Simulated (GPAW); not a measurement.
Two runs for the Se K edge of atom 2 in TaSe2 (R-3m). Run A: GPAW, LDA, excited-electron core hole (neutral cell), 12-atom cell with 6.9 Å between holes, 4×4×4 k points, dipole transitions, Gaussian full width 2.33 eV up to 4 eV, rising linearly to 3.5 eV at 25 eV, without spin-orbit coupling. Run B differs in one choice.

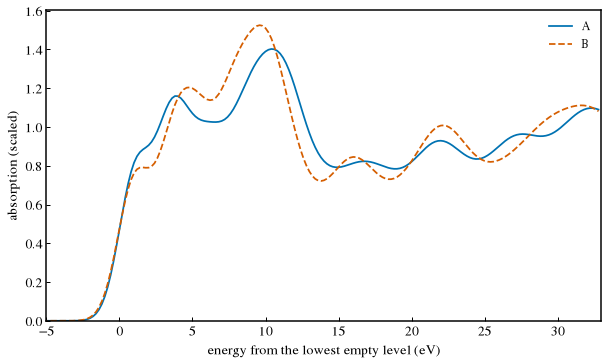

Energy from the lowest empty level; intensity scaled to a mean of 1 over the first 20 eV.

The database entry behind the starting cell has ideal inner coordinates that were not refined, so it need not match the best structure at ambient conditions.

**Question.** What was changed?
a) the plane-wave cutoff
b) the broadening
c) the size of the supercell
d) the volume of the cell

(c): run B changes the supercell atoms from 12 to 6, and the k mesh follows the cell. Against the first run the r.m.s. difference is 11 %. The highest intensity below 24 eV goes from 10.4 eV (1.40) to 9.6 eV (1.53). Other settings could leave a like mark; this is the one that was changed.

Run times and hardware (GPAW, LDA, TaSe2, cutoff 430 eV), all on 4 MPI ranks of Intel Xeon Platinum 8559C (Emerald Rapids), shared host:

| run | atoms | k-mesh | spectrum's k-mesh | empty bands | core hole | wall time |
| --- | --- | --- | --- | --- | --- | --- |
| SCF | 3 | 8×8×8 | – | – | – | 68 s |
| core-level spectrum | 12 | 3×3×3 | 4×4×4 | 178 | XCH | 4.3 min |
| core-level spectrum (altered settings) | 6 | 6×6×6 | 6×6×6 | 91 | XCH | 2.7 min |

[Hosts, paths, dates, database ids (printed as entryN), source tags and the programs' standing remarks are cut or masked in the printed files.]

[Lists of maxima count a maximum above −3 eV only where it reaches 4 % of the highest in the window and stands out from its surroundings by 2 % of it (1.5 % where it reaches 55 %); shoulders and weaker maxima are passed over, and of the rest the first, up to two pre-edge ones and the few strongest are named.]
